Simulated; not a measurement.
**Single-point calculation of Ta$_{4}$O**

Ta$_{4}$O (P4/mmm, 5 atoms in the cell), computed with DFT PBE, scalar-relativistic, plane waves, PAW, spin-polarised.

The structure derives from a Materials Project entry. Figures and captions count atoms from 1; the log counts them from 0 in places.

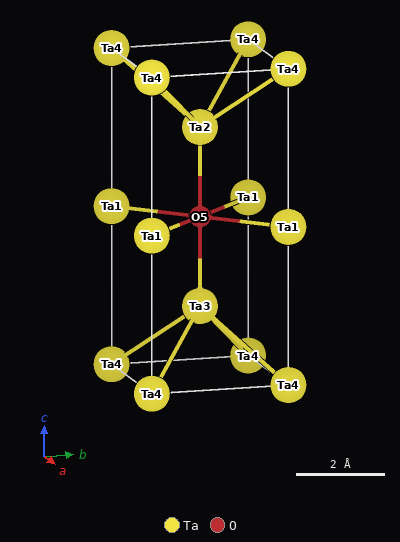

The structure as given in the input (ball-and-stick view of the cell of the calculation, seen slightly off an axis; atoms are numbered from 1 in the order of the input).

Input file:
```yaml
crystal:
  lattice:
    - [3.257497, 0.0, 0.0]
    - [0.0, 3.257497, 0.0]
    - [0.0, 0.0, 7.409341]
  atoms:
    - { symbol: Ta, position: [0.0, 0.0, 0.5], spin: 1.0 }
    - { symbol: Ta, position: [0.5, 0.5, 0.783158], spin: 1.0 }
    - { symbol: Ta, position: [0.5, 0.5, 0.216842], spin: 1.0 }
    - { symbol: Ta, position: [0.0, 0.0, 0.0], spin: 1.0 }
    - { symbol: O, position: [0.5, 0.5, 0.5] }
basis:
  ecutwfc: 420
kpoints:
  mp_grid: { grid: [6, 6, 4] }
hamiltonian:
  xc: pbe
scf:
  occupations: { method: gaussian, width: 0.1 }
  lower_state_search: "off"
output:
  forces: true
  stress: true
  eigenvalues: true
  populations: true
magnetization:
  spin_polarized: true
```

Command:
```bash
dft run input.yaml --threads 1 --pin off --max-ram 2560MiB --backend cpu --events-out ev --progress --plain --runs-dir out
```

Log:
```
Engine: dft, aarch64-unknown-linux-gnu
Pseudopotentials: kind: paw
Pseudopotential: Ta, paw, valence charge 13, recommended cutoff 420 eV (normal), Ta.paw
Pseudopotential: O, paw, valence charge 6, recommended cutoff 420 eV (normal), O.paw
Functional definition: PBE
  parameter kappa = 0.804
  parameter beta = 0.06672455060314922
  exchange = pbe_x(kappa = kappa, mu = beta*pi^2/3)
  correlation = pbe_c(beta = beta)
Crystal: 5 atoms, lattice volume = 78.623 Å³
Basis set: ecut = 420 eV, 1569 PW (Γ), exchange–correlation on 48×48×100 points (8 copies of the dense FFT grid, shifted against one another)
Bands: 38, of which v1, the nominal top of the filled ones, is band 29 counted from 1 (28 counted from 0)
Symmetry: 16 space group operations
Space group: P4/mmm (ITA 123), of the structure as read, at distance tolerance 4.3e-5 Å
Magnetic group: BNS 123.339 (UNI 999), of the structure as read, at distance tolerance 4.3e-5 Å
k-points: 30 of 144
Non-local potential: Ta, projectors of the file, l = 0: 3, l = 1: 2, l = 2: 2, l = 3: 1
Non-local potential: O, projectors of the file, l = 0: 2, l = 1: 2, l = 2: 1
PAW form: soft (Blöchl's): semilocal exchange-correlation on the pseudo side does not see the compensation charge
PAW one-centre angular grid: Ta, 590 points (default); XC on 64 Gauss nodes
PAW one-centre angular grid: O, 110 points (default); XC on 64 Gauss nodes
Initial density: superposition of atomic densities (chi_scale 0.1, normalization cell, long waves 24 % of neutral atoms (reshape's long-wave potential 1.24 eV rms, cloud 2.36 Å wide))
Starting moments: Σ|m| = 4 μB on 4 of 5 sites
Initial wavefunctions: pseudopotential atomic-orbital guess
Functional: x = pbe(κ = 0.804, μ = 0.2195149727645171), c = pbe(β = 0.06672455060314922)
SCF iter   1: F=—  HF=-40319.753772 eV  |F-HF|=—  |Δ(HF+E_count)|=         —  Δρ=1.26e-1 (↑1.24e-1 ↓1.26e-1)  dr2=2.34e2  dr2_m=1.22e0  M=0.525 μB ∫|m|=0.652 μB  β_m=0.30  ethr=3.10e-3  ⟨swp⟩=5.8  Hψ=9384  notcnv=0
preconditioner: auto → Kerker (q_TF=auto, 2.593 Å⁻¹)  [metal: Δε(μ)=0.025 eV  Ē_g=6.962 eV  σ=0.100 eV  W_gap=0.14  n_scr=26 (ndim 8)  ℏωp=21.4 eV  f_vac=0.000  D(μ)=2.29/eV (n_scr^D=16)]
spin=Collinear: Kerker preconditioning applied to the charge; magnetization (m = ρ↑ − ρ↓) channel mixes plain (no charge-response kernel on spin).
SCF iter   2: F=—  HF=-40306.441106 eV  |F-HF|=—  |Δ(HF+E_count)|=    1.33e1  Δρ=5.94e-2 (↑5.94e-2 ↓5.82e-2)  dr2=8.76e1  dr2_m=6.42e-1  M=0.384 μB ∫|m|=0.424 μB  β_m=0.30  ethr=3.10e-3  ⟨swp⟩=4.1  Hψ=4992  notcnv=0  defer=129
SCF iter   3: F=—  HF=-40299.360195 eV  |F-HF|=—  |Δ(HF+E_count)|=    7.08e0  Δρ=3.65e-2 (↑3.65e-2 ↓3.42e-2)  dr2=2.03e1  dr2_m=3.40e-1  M=0.244 μB ∫|m|=0.285 μB  β_m=0.30  ethr=3.10e-3  ⟨swp⟩=4.1  Hψ=4316  notcnv=0  defer=161
SCF iter   4: F=—  HF=-40297.488632 eV  |F-HF|=—  |Δ(HF+E_count)|=    1.87e0  Δρ=3.13e-2 (↑3.13e-2 ↓2.98e-2)  dr2=3.60e0  dr2_m=1.72e-1  M=0.236 μB ∫|m|=0.249 μB  β_m=0.30  ethr=3.10e-3  ⟨swp⟩=4.0  Hψ=4127  notcnv=0  defer=169
SCF iter   5: F=—  HF=-40298.299472 eV  |F-HF|=—  |Δ(HF+E_count)|=   8.11e-1  Δρ=2.60e-2 (↑2.60e-2 ↓2.53e-2)  dr2=1.68e1  dr2_m=8.87e-2  M=0.190 μB ∫|m|=0.208 μB  β_m=0.30  ethr=3.10e-3  ⟨swp⟩=3.6  Hψ=4642  notcnv=0  defer=174
SCF iter   6: F=—  HF=-40296.786069 eV  |F-HF|=—  |Δ(HF+E_count)|=    1.51e0  Δρ=9.14e-3 (↑9.11e-3 ↓9.14e-3)  dr2=5.90e-2  dr2_m=4.66e-2  M=0.151 μB ∫|m|=0.163 μB  β_m=0.30  ethr=3.10e-3  ⟨swp⟩=3.2  Hψ=3931  notcnv=0  defer=169
SCF iter   7: F=—  HF=-40296.809339 eV  |F-HF|=—  |Δ(HF+E_count)|=   2.33e-2  Δρ=7.10e-3 (↑7.10e-3 ↓6.95e-3)  dr2=2.93e-1  dr2_m=2.28e-2  M=0.162 μB ∫|m|=0.167 μB  β_m=0.30  ethr=1.02e-4  ⟨swp⟩=2.0  Hψ=3021  notcnv=0  defer=149
SCF iter   8: F=—  HF=-40296.803020 eV  |F-HF|=—  |Δ(HF+E_count)|=   6.32e-3  Δρ=5.30e-3 (↑5.30e-3 ↓5.13e-3)  dr2=1.10e-1  dr2_m=1.54e-2  M=0.058 μB ∫|m|=0.071 μB  β_m=0.30  ethr=1.02e-4  ⟨swp⟩=2.6  Hψ=3906  notcnv=0  defer=149
SCF iter   9: F=—  HF=-40296.798651 eV  |F-HF|=—  |Δ(HF+E_count)|=   4.37e-3  Δρ=3.49e-3 (↑3.49e-3 ↓3.29e-3)  dr2=9.58e-3  dr2_m=7.69e-3  M=0.056 μB ∫|m|=0.065 μB  β_m=0.30  ethr=1.02e-4  ⟨swp⟩=1.1  Hψ=2776  notcnv=0  defer=151
Mixer restart at iter 9: flushing history
spin-set hold released at iteration 9 (site moments contracting): the magnetisation degrees of freedom join the quasi-Newton model from the next iteration; the mixer history was flushed
SCF iter  10: F=—  HF=-40296.799867 eV  |F-HF|=—  |Δ(HF+E_count)|=   1.22e-3  Δρ=2.49e-3 (↑2.49e-3 ↓2.38e-3)  dr2=2.71e-3  dr2_m=4.06e-3  M=0.046 μB ∫|m|=0.053 μB  β_m=0.64  ethr=1.65e-5  ⟨swp⟩=1.1  Hψ=2122  notcnv=0  defer=151
SCF iter  11: F=—  HF=-40296.801900 eV  |F-HF|=—  |Δ(HF+E_count)|=   2.03e-3  Δρ=4.37e-4 (↑4.37e-4 ↓3.92e-4)  dr2=2.30e-4  dr2_m=1.11e-4  M=0.013 μB ∫|m|=0.016 μB  β_m=0.71  ethr=4.67e-6  ⟨swp⟩=1.9  Hψ=2483  notcnv=0  defer=151
SCF iter  12: F=—  HF=-40296.801998 eV  |F-HF|=—  |Δ(HF+E_count)|=   9.87e-5  Δρ=9.48e-5 (↑9.47e-5 ↓9.48e-5)  dr2=6.61e-6  dr2_m=5.57e-6  M=0.004 μB ∫|m|=0.006 μB  β_m=0.86  ethr=3.96e-7  ⟨swp⟩=2.0  Hψ=2540  notcnv=0  defer=151
SCF iter  13: F=—  HF=-40296.801796 eV  |F-HF|=—  |Δ(HF+E_count)|=   2.03e-4  Δρ=4.69e-5 (↑4.69e-5 ↓3.04e-5)  dr2=3.58e-6  dr2_m=6.04e-7  M=0.001 μB ∫|m|=0.002 μB  β_m=0.85  ethr=1.14e-8  ⟨swp⟩=2.0  Hψ=3636  notcnv=0  defer=151
SCF iter  14: F=—  HF=-40296.801797 eV  |F-HF|=—  |Δ(HF+E_count)|=   1.23e-6  Δρ=1.21e-5 (↑1.21e-5 ↓1.18e-5)  dr2=2.20e-7  dr2_m=5.12e-8  M=0.000 μB ∫|m|=0.001 μB  β_m=0.84  ethr=6.18e-9  ⟨swp⟩=2.0  Hψ=3252  notcnv=0  defer=151
iter 15 did not close the SCF: its close was put off for a magnetic moment that had not settled (scf_convergence_deferred on its scf_iter line)
SCF iter  15: F=-40296.801797 eV  HF=-40296.801797 eV  |F-HF|=5.73e-9  |Δ(HF+E_count)|=   7.70e-8  Δρ=6.05e-6 (↑4.94e-6 ↓6.05e-6)  dr2=2.07e-8  dr2_m=1.57e-8  M=0.000 μB ∫|m|=0.000 μB  β_m=0.92  ethr=1.72e-10  ⟨swp⟩=11.1  Hψ=10745  notcnv=0
iter 16 did not close the SCF: its close was put off for a magnetic moment that had not settled (scf_convergence_deferred on its scf_iter line)
SCF iter  16: F=-40296.801797 eV  HF=-40296.801797 eV  |F-HF|=7.28e-12  |Δ(HF+E_count)|=   3.26e-8  Δρ=1.80e-6 (↑1.80e-6 ↓1.44e-6)  dr2=2.60e-9  dr2_m=1.71e-9  M=0.000 μB ∫|m|=0.000 μB  β_m=0.96  ethr=3.57e-11  ⟨swp⟩=2.0  Hψ=7489  notcnv=0
SCF iter  17: F=-40296.801797 eV  HF=-40296.801797 eV  |F-HF|=2.18e-11  |Δ(HF+E_count)|=   4.05e-9  Δρ=3.09e-7 (↑3.09e-7 ↓2.93e-7)  dr2=1.13e-10  dr2_m=5.77e-11  M=0.000 μB ∫|m|=0.000 μB  ethr=4.49e-12  ⟨swp⟩=1.0  Hψ=6226  notcnv=0
WARN: the starting moments were not kept: the SCF closed with an absolute magnetisation of 2.5e-5 μB, where they sum to 4 μB in size (4 sites). That is at most 0.1 of that sum. Measured as dr2_m measures the in/out step, that magnetisation stands 4.5e-11 eV from none, at or under the dr2_threshold of 1.0e-7 eV: it is no larger than a step whose dr2_m would equal this threshold. The system may hold no moment; this SCF shows only that its start led to no more than that. To try another start: raise the starting moments (crystal.atoms[].spin, magnetization.per_species, magnetization.initial_magnetization, or on a non-collinear deck that types none of these the spinor_matrix: blocks that start its atoms; where the total moment is fixed, keep their sum and leave initial_magnetization as it is; typed ones take the place of any that the run laid by itself, positive ones on a crystal's lanthanoids without a Hubbard term where scf.initial_density.shell_occupations: [] is typed) or, if the notice of its spin-set hold's release reads "site moments contracting" or "site moments show no strong build", lengthen the hold (scf.mixing.spin_hold: { on: { confirm: 4 } }). Each may lead to a state that holds a moment. A second SCF, from the converged charge density, with the starting moments and any scf.initial_density.shell_occupations laid on it anew, would have followed, and was not run: the deck does not ask for one (magnetization.retry_lost_moments is false, the default). To let it run, set magnetization.retry_lost_moments: true and run the deck again, where that key's refused combinations let it; where memory then withholds it, that run's warning says so.
SCF 1 converged in 17 iterations: F = -40296.801797 eV  dr2 = 1.13e-10
  greatest PAW one-centre occupation: 1.000 electrons in one spin orbital (limit 2), on the Ta atom at site 3 (counted from 0), in its partial waves of l = 0
```

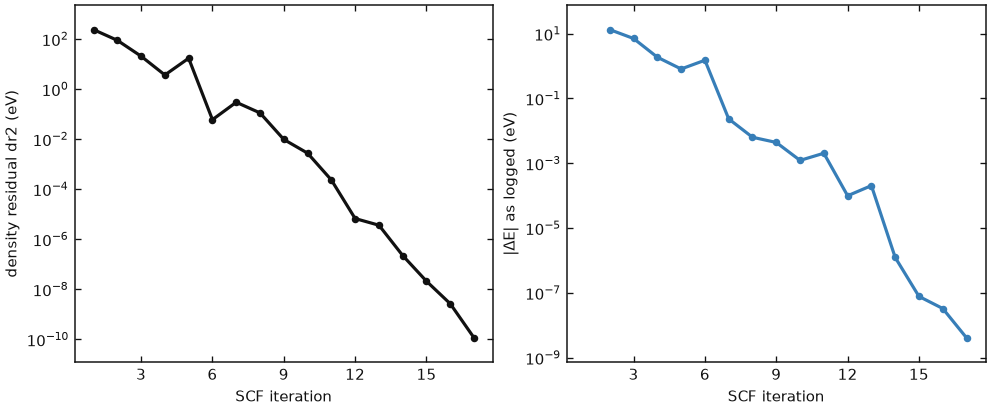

Convergence of the self-consistent field: density residual dr2 and size of the energy change against the SCF iteration. The residual falls unevenly and jumps up by a factor of two or more 2 times on the way down.

```
SCF converged after 17 iterations
Magnetization: 0.0000 μB (29.0000 up, 29.0000 down)
Absolute magnetization: 0.0000 μB (∫|ρ↑−ρ↓|, with the PAW one-centre terms)
Spin contamination: 0.0000 ħ² per cell (⟨S²⟩ above its minimum at these occupations)
Per-site moments (μB) at R_I (Å): [(6.593413655055597e-6, 0.9501517650878694), (-2.044806652339455e-6, 0.865430848787175), (-2.0448066523709148e-6, 0.865430848787175), (-1.158656066467073e-8, 1.1584559907900172), (5.231899281581289e-7, 0.865430848787175)]
Free energy (F): -40296.801797 eV
Harris-Foulkes:  -40296.801797 eV  (|F-HF|=2.18e-11)
Internal energy: -40296.789829 eV  (E = F + TS)
E sigma→0 (E₀):  -40296.795813 eV
Entropy (-TS):   -0.011968 eV (-2.394 meV/atom)
Fermi energy:    18.793730 eV
--- Per-component energies (eV) ---
  E_band       = -414.553889
  E_kinetic    = 1640.450889
  E_local      = -2520.334305  (includes V_loc(G=0)·N_el)
  E_nonlocal   = 106.222978
  E_hartree    = 878.617539
  E_xc         = -947.512885
  E_vxc        = -910.326041  (∫ρ·V_xc dr)
  E_paw        = -33744.705010  (= ΣΔE_a)
  E_vpaw       = -487.805501  (= ΣTr[D̂ρ^β])
  E_aug_tail   = 0.003115  (compensation charges beyond the density's cutoff)
  E_ewald      = -5709.532150
  E_smearing   = -0.011968  (= −TS)
  E_closure    = -0.000000  (closes the sum)
  Σ components = -40296.801797   (vs F -40296.801797, Δ=0.00e0)
--- Forces (eV/Å), atoms counted from 1 ---
  atom   1  Ta    -0.00000000     0.00000000     0.00000000
  atom   2  Ta     0.00000000     0.00000000    -0.14711052
  atom   3  Ta     0.00000000     0.00000000     0.14711052
  atom   4  Ta    -0.00000000     0.00000000     0.00000000
  atom   5  O      0.00000000     0.00000000     0.00000000
  max |Σ_I F_I| component: 3.16e-30 eV/Å
--- Stress (GPa, compression-positive) ---
       -0.667342       0.000000       0.000000
        0.000000      -0.667342       0.000000
        0.000000       0.000000      -0.800208
  P = ⅓ Tr σ = -0.7116 GPa (-7.116 kbar)
--- Band table (eV; the first three rows and the last of 60) ---
  k-point 0 ↑: bands = ["-50.1017", "-49.0189", "-49.0040", "-48.2473", "-16.6655", "-16.6655", "-16.3802", "-15.8351", "-15.7153", "-15.5248", "-15.5248", "-15.3907", "-15.3907", "-14.8285", "-14.5481", "-14.5481", "-3.3096", "10.5739", "11.3324", "11.9544", "11.9544", "14.4032", "14.5627", "14.5979", "16.2043", "17.1934", "18.3356", "18.3356", "18.6118", "19.3238", "19.7880", "19.7880", "20.0855", "20.4342", "20.4342", "20.4426", "21.1933", "21.6308"]
  k-point 1 ↑: bands = ["-50.1017", "-49.0192", "-49.0038", "-48.2473", "-16.6653", "-16.6653", "-16.3846", "-15.8273", "-15.7108", "-15.5290", "-15.5290", "-15.3863", "-15.3863", "-14.8378", "-14.5485", "-14.5485", "-3.3010", "10.2132", "11.8520", "11.9564", "11.9564", "13.7737", "14.6983", "15.0039", "15.7084", "17.7499", "18.3032", "18.3032", "18.8357", "19.4278", "19.5502", "19.5502", "20.1693", "20.3908", "20.9053", "20.9389", "20.9389", "21.8831"]
  k-point 2 ↑: bands = ["-50.1017", "-49.0194", "-49.0035", "-48.2473", "-16.6651", "-16.6651", "-16.3889", "-15.8201", "-15.7057", "-15.5329", "-15.5329", "-15.3822", "-15.3822", "-14.8473", "-14.5488", "-14.5488", "-3.2923", "9.9856", "11.9587", "11.9587", "12.5014", "13.0584", "15.0668", "15.1265", "15.2665", "18.2162", "18.2690", "18.2690", "18.9924", "19.4259", "19.4259", "19.6674", "19.8049", "20.5649", "20.8635", "21.4478", "21.4478", "22.1010"]
  k-point 29 ↓: bands = ["-50.0816", "-48.9912", "-48.9857", "-48.2387", "-16.9004", "-16.9004", "-16.2680", "-15.8527", "-15.8527", "-15.7343", "-15.6547", "-15.5822", "-15.5822", "-14.9276", "-14.6531", "-14.6531", "-3.0644", "10.7400", "11.0098", "11.0098", "15.0319", "15.4653", "15.5447", "15.5447", "16.0241", "17.0438", "17.0438", "18.7695", "18.7695", "20.5088", "20.6811", "20.6811", "21.7117", "22.0485", "23.1550", "23.2906", "23.2956", "23.3749"]
--- Löwdin populations: 5 sites ---
  site symbol       q [e]    m [muB]
     0     Ta     12.5713     0.0000
     1     Ta     12.7322    -0.0000
     2     Ta     12.7322    -0.0000
     3     Ta     12.9839     0.0000
     4      O      6.5612     0.0000
  spilling = 0.007228 (of n_electrons = 58.000000)
```

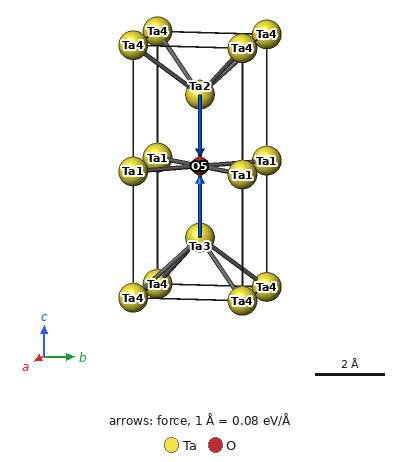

Forces on the atoms as blue arrows (ball-and-stick view of the cell of the calculation, seen slightly off an axis; atoms are numbered from 1 in the order of the input). The largest act on Ta2, Ta3 (0.15 eV/Å). The geometry is not a stationary point of this energy.

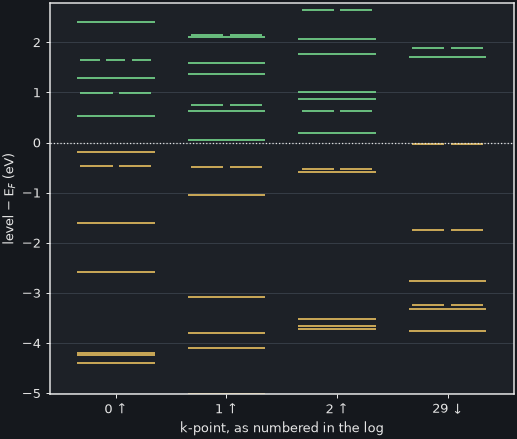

Kohn–Sham levels near the Fermi level (dotted) at the few k-points that the log prints; levels within 0.02 eV of each other stand side by side. The system is metallic on the full mesh.

Results in brief:

```tsv
quantity	value
outcome	converged
space group (tolerance 0.01 Å)	P4/mmm (123)
electrons treated	58
free energy	−40296.8018 eV
Fermi energy	18.794 eV
gap on the k-point mesh	none (metallic)
net moment of the cell	0.00 μB
integrated absolute moment	0.00 μB
pressure	−0.71 GPa
largest force (length of the vector)	0.147 eV/Å
hardware	1 thread of Arm Neoverse V1, 24 GiB of memory available, shared host
wall time	19 s
peak memory	0.41 GiB
```

Warnings of the run: some starting moments were not kept. Spin–orbit coupling is left out, which matters for Ta.
